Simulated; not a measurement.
# Neighbours in KBr, shell by shell

KBr (space group Fm3̄m, No. 225), a = 6.701 Å. The picture shows the structure after relaxing cell and atoms with PBE.

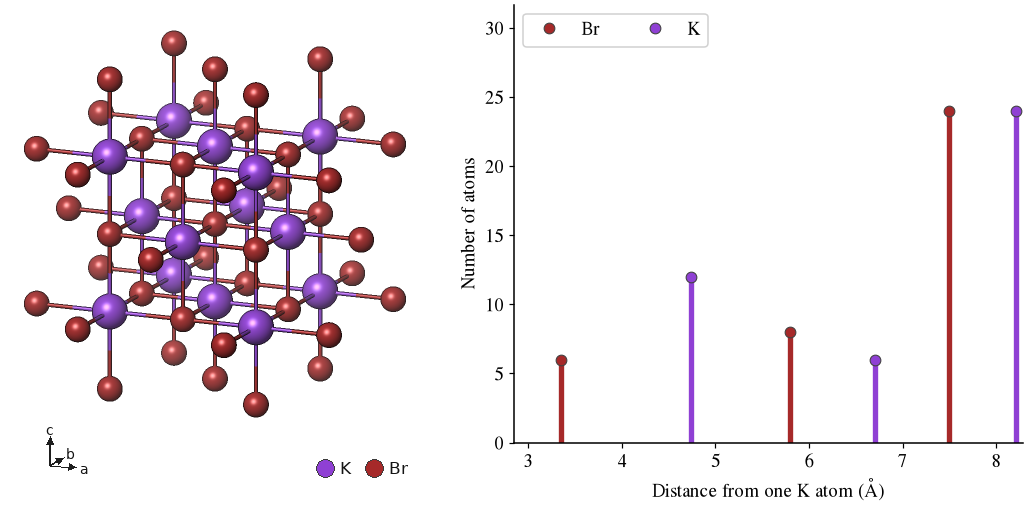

Counting outward from one K, the atoms come in shells: 6 Br at 3.35 Å, 12 K at 4.74 Å, 8 Br at 5.80 Å and 6 K at 6.70 Å. These are the distances at which a pair distribution function of the crystal peaks. The nearest other K atoms lie 4.74 Å away, 1.41 times as far as the first shell.

| distance (Å) | element | atoms |
| --- | --- | --- |
| 3.350 | Br | 6 |
| 4.738 | K | 12 |
| 5.803 | Br | 8 |
| 6.701 | K | 6 |
| 7.492 | Br | 24 |
| 8.207 | K | 24 |

The run (cell relaxation, PBE, KBr, 2 atoms, k-mesh 7×7×7, cutoff 420 eV) took 1.4 s on 4 threads of Arm Neoverse V1, shared host.
